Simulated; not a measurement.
# HfN: single-point calculation

- system: HfN (P6₃/mmc, 8 atoms in the cell)
- method: DFT r2SCAN, scalar-relativistic, plane waves, PAW, no spin polarisation

The structure derives from a Materials Project entry. It belongs to a series of runs on one base structure; here: the relaxed cell repeated 2 times.

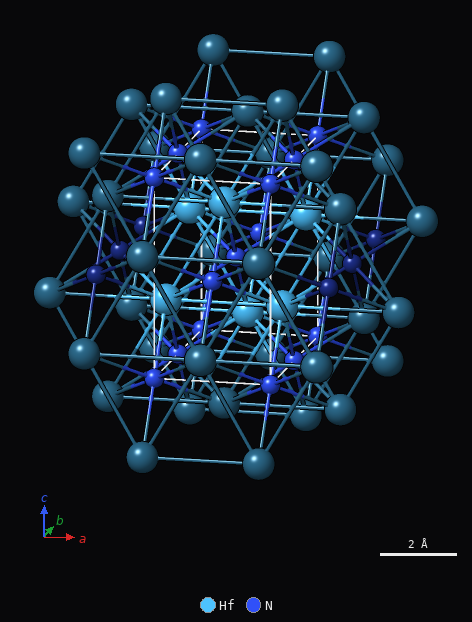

*The structure as given in the input (ball-and-stick view of the cell of the calculation, seen slightly off an axis; neighbours outside the cell are drawn fainter). An atom can appear more than once, as a periodic image.*

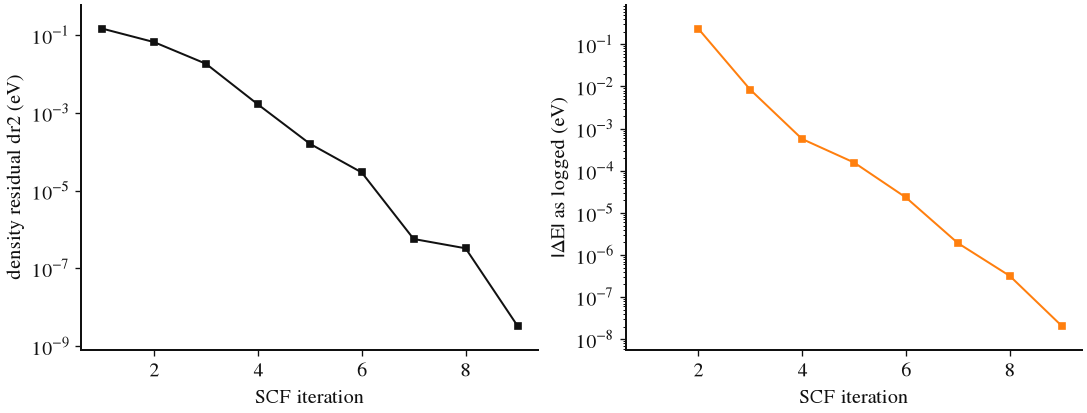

*Convergence of the self-consistent field: density residual dr2 and size of the energy change against the SCF iteration.*

The residual falls at every step.

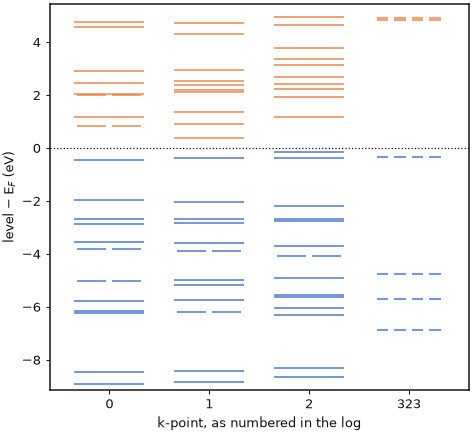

*Kohn–Sham levels near the Fermi level (dotted) at the few k-points that the log prints; levels within 0.02 eV of each other stand side by side.*

The system is metallic on the full mesh.

These pictures come from the run below.

**Input**
```yaml
crystal:
  lattice:
    - [-3.1443010832, 0.0, 0.0]
    - [0.0, 0.0, -5.4252449695]
    - [1.0e-10, -5.4460892305, 0.0]
  atoms:
    - { symbol: Hf, position: [1.0, 0.25, 0.3333333333] }
    - { symbol: Hf, position: [0.5, 0.25, 0.8333333333] }
    - { symbol: Hf, position: [0.5, 0.75, 0.1666666667] }
    - { symbol: Hf, position: [1.0, 0.75, 0.6666666667] }
    - { symbol: "N", position: [0.5, 0.0, 0.5] }
    - { symbol: "N", position: [0.0, 0.0, 1.0] }
    - { symbol: "N", position: [0.5, 0.5, 0.5] }
    - { symbol: "N", position: [0.0, 0.5, 1.0] }
basis:
  ecutwfc: 500
kpoints:
  mp_grid: { grid: [16, 10, 10] }
hamiltonian:
  xc: r2scan
scf:
  occupations: { method: gaussian, width: 0.15 }
output:
  forces: true
  stress: true
  eigenvalues: true
```

Run as:
```bash
dft run input.yaml --threads 2 --pin off --max-ram 5120MiB --backend cpu --events-out ev --progress --plain --runs-dir out
```

**Output**
```
Engine: dft, x86_64-unknown-linux-gnu
Pseudopotentials: kind: paw
Pseudopotential: Hf, paw, valence charge 26, recommended cutoff 500 eV (meta_gga), Hf.paw
Pseudopotential: N, paw, valence charge 5, recommended cutoff 500 eV (meta_gga), N.paw
Functional definition: r2SCAN
  parameter k0 = 0.174
  parameter k1 = 0.065
  parameter a1 = 4.9479
  exchange = r2scan_x(k0 = k0, k1 = k1, a1 = a1)
  correlation = r2scan_c
Crystal: 8 atoms, lattice volume = 92.903 Å³
Basis set: ecut = 500 eV, 2347 PW (Γ), exchange–correlation on 96×160×160 points (64 copies of the dense FFT grid, shifted against one another)
Bands: 75, of which v1, the nominal top of the filled ones, is band 62 counted from 1 (61 counted from 0)
Symmetry: 16 space group operations
Space group: P63/mmc (ITA 194), of the structure as read, at distance tolerance 4.5e-5 Å
k-points: 324 of 1600
Non-local potential: Hf, projectors of the file, l = 0: 3, l = 1: 2, l = 2: 2, l = 3: 3
Non-local potential: N, projectors of the file, l = 0: 2, l = 1: 2, l = 2: 1
PAW form: soft (Blöchl's): semilocal exchange-correlation on the pseudo side does not see the compensation charge
PAW frozen core: Hf, regenerated for the run's functional (the file was generated under x = pbe(κ = 0.804, μ = 0.2195149727645171), c = pbe(β = 0.06672455060314922))
PAW frozen core: N, regenerated for the run's functional (the file was generated under x = pbe(κ = 0.804, μ = 0.2195149727645171), c = pbe(β = 0.06672455060314922))
PAW one-centre angular grid: Hf, 974 points (default); XC on 160 Gauss nodes
PAW one-centre angular grid: N, 302 points (default); XC on 160 Gauss nodes
Initial density: superposition of atomic densities (neutral atoms: chi_scale 0, normalization atom), corrected by the library's trained network
Initial wavefunctions: pseudopotential atomic-orbital guess
Functional: x = r2scan, c = r2scan; τ floored in thin density (d = 2e-4 eV/Å³)
SCF iter   1: F=—  HF=-64486.209695 eV  |F-HF|=—  |Δ(HF+E_count)|=         —  Δρ=1.37e-2  dr2=1.47e-1  dr2_τ=5.76e-1  ethr=1.77e-3  ⟨swp⟩=4.9  Hψ=73574  notcnv=0  defer=76
preconditioner: auto → Kerker (q_TF=auto, 2.863 Å⁻¹)  [metal: Δε(μ)=0.015 eV  Ē_g=19.144 eV  σ=0.150 eV  W_gap=0.06  n_scr=38 (ndim 8)  ℏωp=41.5 eV  f_vac=0.000  D(μ)=1.56/eV (n_scr^D=8)]
SCF iter   2: F=—  HF=-64486.446838 eV  |F-HF|=—  |Δ(HF+E_count)|=   2.37e-1  Δρ=8.25e-3  dr2=6.60e-2  dr2_τ=4.17e-3  ethr=1.19e-4  ⟨swp⟩=2.0  Hψ=50509  notcnv=0  defer=1973
SCF iter   3: F=—  HF=-64486.438381 eV  |F-HF|=—  |Δ(HF+E_count)|=   8.46e-3  Δρ=5.12e-3  dr2=1.83e-2  dr2_τ=1.69e-3  ethr=5.32e-5  ⟨swp⟩=2.0  Hψ=35367  notcnv=0  defer=1973
SCF iter   4: F=—  HF=-64486.437813 eV  |F-HF|=—  |Δ(HF+E_count)|=   5.68e-4  Δρ=1.54e-3  dr2=1.65e-3  dr2_τ=1.25e-4  ethr=1.47e-5  ⟨swp⟩=2.0  Hψ=27772  notcnv=0  defer=1973
SCF iter   5: F=—  HF=-64486.437971 eV  |F-HF|=—  |Δ(HF+E_count)|=   1.57e-4  Δρ=3.53e-4  dr2=1.61e-4  dr2_τ=6.81e-6  ethr=1.33e-6  ⟨swp⟩=2.0  Hψ=36868  notcnv=0  defer=1973
SCF iter   6: F=—  HF=-64486.437994 eV  |F-HF|=—  |Δ(HF+E_count)|=   2.32e-5  Δρ=1.82e-4  dr2=2.93e-5  dr2_τ=2.98e-6  ethr=1.30e-7  ⟨swp⟩=2.0  Hψ=42320  notcnv=0  defer=1973
SCF iter   7: F=—  HF=-64486.437992 eV  |F-HF|=—  |Δ(HF+E_count)|=   1.92e-6  Δρ=2.68e-5  dr2=5.71e-7  dr2_τ=5.91e-8  ethr=2.36e-8  ⟨swp⟩=2.0  Hψ=37316  notcnv=0  defer=1973
SCF iter   8: F=—  HF=-64486.437992 eV  |F-HF|=—  |Δ(HF+E_count)|=   3.19e-7  Δρ=1.73e-5  dr2=3.29e-7  dr2_τ=1.91e-8  ethr=8.06e-11  ⟨swp⟩=9.4  Hψ=113663  notcnv=0
SCF iter   9: F=-64486.437992 eV  HF=-64486.437992 eV  |F-HF|=6.58e-9  |Δ(HF+E_count)|=   2.08e-8  Δρ=2.04e-6  dr2=3.33e-9  dr2_τ=5.24e-10  ethr=8.06e-11  ⟨swp⟩=3.0  Hψ=92265  notcnv=0
SCF 1 converged in 9 iterations: F = -64486.437992 eV  dr2 = 3.33e-9
  greatest PAW one-centre occupation: 0.998 electrons in one spin orbital (limit 2), on the Hf atom at site 3 (counted from 0), in its partial waves of l = 3
SCF converged after 9 iterations
Free energy (F): -64486.437992 eV
Harris-Foulkes:  -64486.437992 eV  (|F-HF|=6.58e-9)
Internal energy: -64486.420146 eV  (E = F + TS)
E sigma→0 (E₀):  -64486.429069 eV
Entropy (-TS):   -0.017846 eV (-2.231 meV/atom)
Fermi energy:    23.296246 eV
--- Per-component energies (eV) ---
  E_band       = 622.072763
  E_kinetic    = 2230.137609
  E_local      = -18983.951179  (includes V_loc(G=0)·N_el)
  E_nonlocal   = -4812.921997
  E_hartree    = 9011.597197
  E_xc         = -1378.805601
  E_vxc        = -1520.194409  (∫ρ·V_xc dr)
  E_paw        = -28323.320610  (= ΣΔE_a)
  E_vpaw       = 5609.005965  (= ΣTr[D̂ρ^β])
  E_aug_tail   = 0.000068  (compensation charges beyond the density's cutoff)
  E_vtau       = 76.807186  (kinetic-family band-sum trace: ∫τ·v_τ [+ j·A + Jᵃ·Aᵃ] dr)
  E_ewald      = -22230.323462
  E_core_change = 1.167829  (= ΣΔE_core)
  E_smearing   = -0.017846  (= −TS)
  E_closure    = -0.000000  (closes the sum)
  Σ components = -64486.437992   (vs F -64486.437992, Δ=0.00e0)
--- Forces (eV/Å), atoms counted from 1 ---
  atom   1  Hf     0.00000000    -0.00044434     0.00000000
  atom   2  Hf     0.00000000    -0.00044434     0.00000000
  atom   3  Hf    -0.00000000     0.00044434    -0.00000000
  atom   4  Hf    -0.00000000     0.00044434    -0.00000000
  atom   5  N     -0.00000000     0.00000000     0.00000000
  atom   6  N      0.00000000     0.00000000     0.00000000
  atom   7  N      0.00000000    -0.00000000     0.00000000
  atom   8  N      0.00000000    -0.00000000    -0.00000000
  max |Σ_I F_I| component: 1.73e-18 eV/Å
--- Stress (GPa, compression-positive) ---
       -0.054312       0.000000      -0.000000
        0.000000      -0.061873       0.000000
       -0.000000       0.000000       0.057827
  P = ⅓ Tr σ = -0.0195 GPa (-0.195 kbar)
--- Band table (eV; the first three rows and the last of 324) ---
  k-point 0: bands = ["-40.9962", "-40.9481", "-40.9287", "-40.9131", "-9.6795", "-9.6038", "-9.3989", "-9.1975", "-8.9574", "-8.9551", "-8.8296", "-8.7856", "-8.7253", "-8.7252", "-8.6697", "-8.6696", "5.0917", "6.9695", "7.0174", "7.8843", "10.5919", "10.6015", "10.6072", "10.6072", "10.6382", "10.6456", "10.6458", "10.6562", "10.6582", "10.6609", "10.6661", "10.6683", "10.6699", "10.6699", "10.6712", "10.6712", "10.6771", "10.6800", "10.6872", "10.6872", "10.7004", "10.7037", "10.7164", "10.7328", "10.7436", "10.7456", "10.7568", "10.7623", "14.3941", "14.8246", "17.0630", "17.1539", "17.5174", "18.2634", "18.2635", "19.4724", "19.4724", "19.7462", "20.4196", "20.6197", "21.3453", "22.8406", "24.1414", "24.1415", "24.4566", "25.3173", "25.3173", "25.3569", "25.7506", "26.2017", "27.8613", "28.0641", "28.9592", "29.1227", "29.1227"]
  k-point 1: bands = ["-40.9947", "-40.9471", "-40.9308", "-40.9136", "-9.6704", "-9.5836", "-9.3824", "-9.2174", "-8.9523", "-8.9442", "-8.8302", "-8.7823", "-8.7468", "-8.7323", "-8.6906", "-8.6711", "5.1389", "6.9699", "6.9914", "7.8612", "10.5932", "10.6037", "10.6089", "10.6098", "10.6388", "10.6419", "10.6455", "10.6592", "10.6595", "10.6625", "10.6626", "10.6679", "10.6686", "10.6701", "10.6708", "10.6719", "10.6754", "10.6823", "10.6873", "10.6877", "10.6995", "10.7017", "10.7164", "10.7322", "10.7418", "10.7436", "10.7567", "10.7609", "14.4605", "14.8690", "17.1102", "17.1148", "17.5527", "18.1222", "18.2998", "19.4016", "19.4103", "19.7107", "20.4492", "20.6238", "21.2672", "22.9080", "23.6884", "24.2198", "24.6654", "25.4212", "25.4985", "25.6871", "25.8426", "26.2621", "27.6150", "28.0350", "28.8562", "29.0158", "29.0212"]
  k-point 2: bands = ["-40.9903", "-40.9443", "-40.9363", "-40.9154", "-9.6436", "-9.5245", "-9.3345", "-9.2678", "-8.9373", "-8.9198", "-8.8324", "-8.8102", "-8.7729", "-8.7519", "-8.7493", "-8.6767", "5.2759", "6.8324", "7.0550", "7.7944", "10.5970", "10.6102", "10.6137", "10.6173", "10.6366", "10.6406", "10.6430", "10.6576", "10.6616", "10.6631", "10.6631", "10.6653", "10.6682", "10.6696", "10.6705", "10.6738", "10.6753", "10.6841", "10.6874", "10.6887", "10.6955", "10.6970", "10.7165", "10.7299", "10.7366", "10.7382", "10.7564", "10.7576", "14.6508", "14.9989", "16.9978", "17.2502", "17.6573", "17.7590", "18.4055", "19.2081", "19.2211", "19.6071", "20.5336", "20.6366", "21.0967", "22.9174", "23.1598", "24.4528", "25.2223", "25.5459", "25.7095", "25.9777", "26.4397", "26.6460", "27.0866", "27.9389", "28.2583", "28.7497", "29.0773"]
  k-point 323: bands = ["-40.9209", "-40.9209", "-40.9209", "-40.9209", "-9.5827", "-9.5827", "-9.5827", "-9.5827", "-8.9892", "-8.9892", "-8.9892", "-8.9892", "-8.8723", "-8.8723", "-8.8723", "-8.8723", "6.9462", "6.9462", "6.9462", "6.9462", "10.6517", "10.6517", "10.6517", "10.6517", "10.6563", "10.6563", "10.6563", "10.6563", "10.6565", "10.6565", "10.6565", "10.6565", "10.6757", "10.6757", "10.6757", "10.6757", "10.6908", "10.6908", "10.6908", "10.6908", "10.6942", "10.6942", "10.6942", "10.6942", "10.7337", "10.7337", "10.7337", "10.7337", "16.4269", "16.4269", "16.4269", "16.4269", "17.5806", "17.5806", "17.5806", "17.5806", "18.5363", "18.5363", "18.5363", "18.5363", "22.9712", "22.9712", "22.9712", "22.9712", "28.1495", "28.1495", "28.1495", "28.1495", "28.2172", "28.2172", "28.2172", "28.2172", "29.4146", "29.4146", "29.4146"]
```

**Results in brief**

- outcome: converged
- space group (tolerance 0.01 Å): P6₃/mmc (194)
- electrons treated: 124
- free energy: −64486.4380 eV
- Fermi energy: 23.296 eV
- gap on the k-point mesh: none (metallic)
- pressure: −0.02 GPa
- largest force (length of the vector): under 0.001 eV/Å
- hardware: 2 threads of Oxide Virtual Turin-like (Zen 5), 32 GiB of memory available, shared host
- wall time: 2 min (CPU time 3.9 min)
- peak memory: 2 GiB

Spin–orbit coupling is left out, which matters for Hf.
